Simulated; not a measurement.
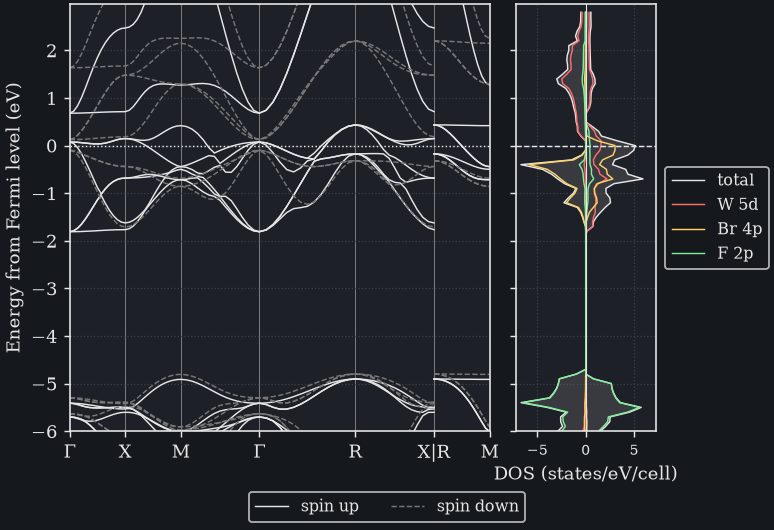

Write a caption that states what the plot shows.

Band structure and density of states of WBrF3, space group Pm-3m (No. 221), 5 atoms in the cell. DFT PBE, scalar-relativistic, plane waves, PAW, spin-polarised, 10×10×10 k mesh, Gaussian smearing of 0.1 eV. Energies are counted from the Fermi level. The partial curves are projected on Löwdin-orthogonalised atomic shells. Spin-down states are drawn negative.

A metal: 3 spin-up and 0 spin-down bands cross the Fermi level along this path. Bands cross the Fermi level on every line of the path. At M the nearest levels lie 0.44 eV below and 0.42 eV above the Fermi level. The density of states at the Fermi level isn't well fixed here: it changes fast, and within 0.3 eV it runs from 2.1 to 5.1 per eV and cell.

The structure is an invented one, so it need not be a known or stable phase. Spin-orbit coupling is left out, which matters for W.

Run time: the run behind this (5 atoms in its input, 2 SCF iterations) took 85 s (wall time) on one thread of Intel Xeon Platinum 8259CL (Skylake/Cascade Lake), with a peak memory of 0.52 GiB. The host was shared, and the program was a development build.
